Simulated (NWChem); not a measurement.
# H2O2 (SMILES OO) at 6 levels

Wanted: a comparison of 6 runs (B3LYP/def2-TZVPP, CAM-B3LYP/def2-TZVPP, PBE/def2-TZVPP, r2SCAN/def2-TZVPP, revPBE/def2-TZVPP, CCSD/def2-TZVPP) of H2O2. 

The calculation is run with NWChem 7.3.0.

**Experimental background.**

Hydrogen peroxide is a twisted chain in which a single O–O bond joins two hydroxyl groups turned out of a common plane. In the gas the O–O bond is 1.4518 ± 0.0006 Å long and the O–H bond 0.962 ± 0.001 Å, with an H–O–O angle of 100.0 ± 0.1° and a dihedral angle of 113.7 ± 0.2° [2]. These are equilibrium parameters, fitted to the rotational constants of HOOH, HOOD and DOOD after coupled-cluster corrections for vibration [2]. They can be compared directly with a computed minimum, though they are not wholly independent of theory.

The measured rotational constants describe the vibrating molecule. For the ground state of HOOH, A, B and C are 301730.35, 26168.41 and 25158.11 MHz, and for DOOD 165084.51, 23328.73 and 22018.50 MHz, all quoted from earlier work [2]. Vibrational averaging places them below the constants of the static equilibrium structure, so a calculation at the minimum should give larger ones.

The two hydroxyl groups can also tunnel through the trans barrier between mirror-image forms, which splits the ground state. In HOOD, studied by submillimetre and far-infrared spectroscopy in a flowing gas of mixed isotopologues at room temperature, the splitting is 173461.54 ± 0.02 MHz [2], or roughly 6 cm⁻¹. The fit includes interaction between the two sublevels and gives each its own constants: A, B and C are 212836.71, 24848.38 and 23397.99 MHz in the lower, and 212665.34, 24812.97 and 23447.92 MHz in the upper, with fit uncertainties below 0.1 MHz [2]. A static calculation has no such splitting; it appears only when the torsional motion is solved on the potential. It also depends strongly on isotope, and in HOOH is roughly twice as large.

The infrared bands belong to H₂O₂ in ices and are doubtful as frequencies of the free molecule. After electron-irradiated water ice had been warmed to 170 K and most of the water had sublimed, the residue showed the asymmetric bend at 1389 cm⁻¹, the symmetric bend at 1454 cm⁻¹ and their combination at 2848 cm⁻¹ [3]. In the crystalline water ice at 12 K the combination band lay at 2851 ± 2 cm⁻¹ and was about 45 cm⁻¹ wide [3]. Hydrogen bonding stiffens the bends, the asymmetric one most, and so puts them well above their gas-phase positions. H₂¹⁸O₂, formed at 10 K in an ice grown from acetylene, ¹⁸O₂ and hydrogen atoms, absorbed at 832 and 1384 cm⁻¹ in reflection–absorption spectra [1]; the lower band is probably the O–O stretch.

Sources

[1] "Formation of complex molecules in translucent clouds: Acetaldehyde, vinyl alcohol, ketene, and ethanol via nonenergetic processing of C2H2 ice" (2020, arXiv:2002.06971)
[2] "Accidental Interaction in the Torsional Spectrum of Singly Deuterated Hydrogen Peroxide HOOD" (2021, arXiv:2105.09186)
[3] "Formation of Hydrogen, Oxygen, and Hydrogen Peroxide in Electron Irradiated Crystalline Water Ice" (2005, arXiv:astro-ph/0511548)

The runs below aren't set against these values.

**1. The structure to begin with**

H2O2 has 4 atoms, charge 0, and is taken as a singlet. As SMILES, `OO`. The O1–H3 distance was set to 1.737 Å, away from the relaxed value. At this shape a bond of the SMILES string is far longer than usual.

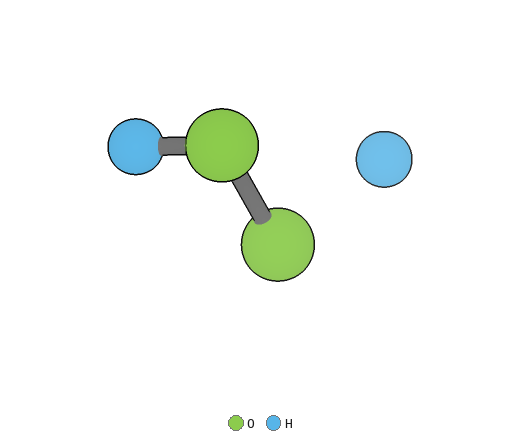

Viewed from a chosen angle; oxygen green, hydrogen blue.

**2. A single-point energy at B3LYP/def2-TZVPP (run 1)**

h2o2.nw reads:

```
start h2o2
memory stack 880 mb heap 220 mb global 1100 mb

geometry noautosym nocenter noautoz
  O     -1.025388    -0.152357    -0.318858
  O     -0.490288     1.157143    -0.142558
  H      0.186400    -1.117000     0.467400
  H     -0.286488     1.398543    -1.054358
end

basis "ao basis" spherical bse
  * library def2-TZVPP
end

dft
  xc b3lyp
  mult 1
  grid fine
  convergence energy 1e-08
  maxiter 100
  mulliken
  print low
end

task dft energy
```

On the command line:

```console
nwchem h2o2.nw > h2o2.out
```

The log of the run:

```text
[...]
 d= 0,ls=0.0,diis     1   -151.4165172495 -1.86D+02  1.27D-02  5.49D-01     1.3
[...]
 d= 0,ls=0.0,diis    11   -151.4925963413 -8.80D-09  9.31D-07  1.11D-08     9.1
         Total DFT energy =     -151.492596341265
      One electron energy =     -277.366849868714
           Coulomb energy =      108.779097310479
    Exchange-Corr. energy =      -17.657542779187
 Nuclear repulsion energy =       34.752698996157
[...]
      Total Density - Mulliken Population Analysis
     ---------------------------------------------
    Atom       Charge   Shell Charges
 -----------   ------   -------------------------------------------------------
    1 O    8     8.24   0.79  1.18  0.65  0.95  0.37  1.74  1.69  0.83  0.00  0.03  0.00
    2 O    8     8.15   0.79  1.18  0.62  0.90  0.33  1.85  1.73  0.70  0.00  0.03  0.00
    3 H    1     0.83   0.15  0.39  0.27  0.00  0.01  0.00
    4 H    1     0.78   0.27  0.38  0.04  0.02  0.06  0.01
[...]
```

It took 9.9 s on 1 thread of Intel Xeon Platinum 8488C (Sapphire Rapids), shared host; peak memory 0.11 GiB.

**3. A single-point energy at CAM-B3LYP/def2-TZVPP (run 2)**

run.py reads:

```python
from ase import Atoms
from ase.calculators.nwchem import NWChem

molecule = Atoms(['O', 'O', 'H', 'H'], positions=[
    [-1.025388, -0.152357, -0.318858],
    [-0.490288, 1.157143, -0.142558],
    [0.186400, -1.117000, 0.467400],
    [-0.286488, 1.398543, -1.054358],
])

calc = NWChem(
    label='h2o2',
    theory='dft',
    memory='2200 mb',
    basis='def2-TZVPP',
    basispar='spherical bse',
    dft={'xc': 'xcamb88 1.00 lyp 0.81 vwn_5 0.19 hfexch 1.00', 'cam': '0.33 cam_alpha 0.19 cam_beta 0.46', 'mult': '1', 'grid': 'fine', 'convergence': 'energy 1e-08', 'direct': None, 'iterations': '100', 'mulliken': None},
    task='energy',
)
molecule.calc = calc

print("Total energy (eV):", round(molecule.get_potential_energy(), 6))
print("dipole (e A):", molecule.get_dipole_moment().round(4))
```

On the command line:

```console
export ASE_NWCHEM_COMMAND="nwchem PREFIX.nwi > PREFIX.nwo"
python run.py
```

The log of the run:

```text
Total energy (eV): -4120.726667
dipole (e A): [ 0.3431 -0.0463 -0.1686]
```

The calculator wrote h2o2.nwi:

```
title "h2o2"

permanent_dir h2o2

scratch_dir h2o2

start h2o2

geometry units angstrom nocenter noautosym noautoz
  O  -1.0253880000000000e+00 -1.5235699999999999e-01 -3.1885799999999997e-01
  O  -4.9028800000000000e-01 1.1571430000000000e+00 -1.4255799999999999e-01
  H  1.8640000000000001e-01 -1.1170000000000000e+00 4.6739999999999998e-01
  H  -2.8648800000000002e-01 1.3985430000000001e+00 -1.0543579999999999e+00
end

memory 2200 mb

basis spherical bse noprint
   * library def2-TZVPP
end

dft
  xc xcamb88 1.00 lyp 0.81 vwn_5 0.19 hfexch 1.00
  cam 0.33 cam_alpha 0.19 cam_beta 0.46
  mult 1
  grid fine
  convergence energy 1e-08
  direct
  iterations 100
  mulliken
end

task dft energy
```

h2o2.nwo:

```text
Northwest Computational Chemistry Package (NWChem) 7.3.0
             --------------------------------------------------------

           Job information
           ---------------

    nwchem branch   = 7.3.0
    use scalapack   = T
    input           = h2o2.nwi
    prefix          = h2o2.
    data base       = h2o2/h2o2.db
    status          = startup
    nproc           =        1

           Memory information
           ------------------

[... 5 lines left out ...]
    hardfail = no
[... 106 lines left out ...]
          Convergence on energy requested:  1.00D-08
[... 30 lines left out ...]
          Convergence Information
[... 30 lines left out ...]
 1-e energy   =    -276.383687
[... 41 lines left out ...]
      One electron energy =     -277.398911529461
[... 8 lines left out ...]
                       DFT Final Molecular Orbital Analysis
[... 667 lines left out ...]
     Multipole analysis of the density
     ---------------------------------

     L   x y z        total         alpha         beta         nuclear
     -   - - -        -----         -----         ----         -------
     0   0 0 0     -0.000000     -9.000000     -9.000000     18.000000

     1   1 0 0      0.648440     11.875639     11.875639    -23.102838
[... 8 lines of this table left out ...]
     2   0 0 2     -7.855439     -8.045298     -8.045298      8.235157

 Task  times  cpu:       53.1s     wall:       53.1s
 Total times  cpu:       53.2s     wall:       53.2s
```

Wall time 55 s (1 thread of Intel Xeon Platinum 8488C (Sapphire Rapids), shared host); peak memory 0.11 GiB.

Runs 3 to 5 aren't shown in full; the table further down has their settings and results.

**4. A single-point energy at CCSD/def2-TZVPP (run 6)**

run.py reads:

```python
from ase import Atoms
from ase.calculators.nwchem import NWChem

system = Atoms(['O', 'O', 'H', 'H'], positions=[
    [-1.025388, -0.152357, -0.318858],
    [-0.490288, 1.157143, -0.142558],
    [0.186400, -1.117000, 0.467400],
    [-0.286488, 1.398543, -1.054358],
])

calc = NWChem(
    label='h2o2',
    theory='ccsd',
    memory='2200 mb',
    basis='def2-TZVPP',
    basispar='spherical bse',
    scf={'nopen': '0', 'rhf': None, 'thresh': '1e-08', 'maxiter': '80', 'print': 'low'},
    ccsd={'freeze': 'core 2', 'maxiter': '60'},
    task='energy',
)
system.calc = calc

print(f"energy = {system.get_potential_energy():.6f} eV")
```

On the command line:

```console
export ASE_NWCHEM_COMMAND="nwchem PREFIX.nwi > PREFIX.nwo"
python run.py
```

The log of the run:

```text
energy = -4114.813629 eV
```

The calculator wrote h2o2.nwi:

```
title "h2o2"

permanent_dir h2o2

scratch_dir h2o2

start h2o2

geometry units angstrom nocenter noautosym noautoz
  O  -1.0253880000000000e+00 -1.5235699999999999e-01 -3.1885799999999997e-01
  O  -4.9028800000000000e-01 1.1571430000000000e+00 -1.4255799999999999e-01
  H  1.8640000000000001e-01 -1.1170000000000000e+00 4.6739999999999998e-01
  H  -2.8648800000000002e-01 1.3985430000000001e+00 -1.0543579999999999e+00
end

memory 2200 mb

basis spherical bse noprint
   * library def2-TZVPP
end

scf
  nopen 0
  rhf
  thresh 1e-08
  maxiter 80
  print low
end
ccsd
  freeze core 2
  maxiter 60
end

task ccsd energy
```

h2o2.nwo:

```text
Northwest Computational Chemistry Package (NWChem) 7.3.0
             --------------------------------------------------------

           Job information
           ---------------

    nwchem branch   = 7.3.0
    use scalapack   = T
    input           = h2o2.nwi
    prefix          = h2o2.
    data base       = h2o2/h2o2.db
    status          = startup
    nproc           =        1

           Memory information
           ------------------

[... 5 lines left out ...]
    hardfail = no
[... 36 lines left out ...]
            Nuclear Dipole moment (a.u.)
[... 61 lines left out ...]
      Two-electron energy =     91.915933205209
[... 23 lines left out ...]
 Total MP2 energy:           -151.206336874796705
[... 21 lines left out ...]
  Failed reading restart vector from h2o2/h2o2.t2
[... 3 lines left out ...]
             energy      energy      error      ampl     ampl      Block
[... 11 lines left out ...]
 Reference energy:            -150.671673188425558
[... 11 lines left out ...]
 Total SCS-CCSD energy:                -151.348818298417001
[... 1 line left out ...]
 routine      calls  cpu(0)   cpu-min  cpu-ave  cpu-max   i/o
 aoccsd          1     0.01     0.01     0.01     0.01    0.00
 iterdrv         1     0.02     0.02     0.02     0.02    0.00
 pampt          17     0.12     0.12     0.12     0.12    0.00
[... 9 lines of this table left out ...]
 Total                94.83    94.83    94.83    94.83    0.00

 Task  times  cpu:      110.0s     wall:      110.0s
 Total times  cpu:      110.0s     wall:      110.0s
```

Run time: 1.9 min. Hardware: 1 thread of Intel Xeon Platinum 8488C (Sapphire Rapids), shared host; peak memory 0.15 GiB.

**5. All runs side by side**

| run | level | integration grid | iteration cap | energy (Eh) | wall time |
| --- | --- | --- | --- | --- | --- |
| 1 | B3LYP/def2-TZVPP | fine | 100 | -151.492596 | 9.9 s |
| 2 | CAM-B3LYP/def2-TZVPP | fine | 100 | -151.433913 | 55 s |
| 3 | PBE/def2-TZVPP | fine | 100 | -151.352352 | 11 s |
| 4 | r2SCAN/def2-TZVPP | fine | 100 | -151.417481 | 13 s |
| 5 | revPBE/def2-TZVPP | fine | 100 | -151.464821 | 12 s |
| 6 | CCSD/def2-TZVPP | – | 80 | -151.216613 | 1.9 min |

**6. Summary of results**

```
                                          quantity          value
                               run 6: total energy  -151.21661 Eh
run 6: correlation energy (2 core orbitals frozen)     -544.9 mEh
```

**Reading.** Over runs 2, 3, 4, 5 the dipole moment (its size) runs from 1.67 D (revPBE/def2-TZVPP) to 1.85 D (CAM-B3LYP/def2-TZVPP). Over runs 2, 3, 4, 5 the HOMO–LUMO gap runs from 1.82 eV (PBE/def2-TZVPP) to 6.85 eV (CAM-B3LYP/def2-TZVPP). Totals of different functionals can't be ranked against each other. In runs 1, 2, 3, 4, 5, 6 a closed-shell determinant meets a far-stretched bond, which it describes badly. All runs together took 3.5 min, the longest 1.9 min.
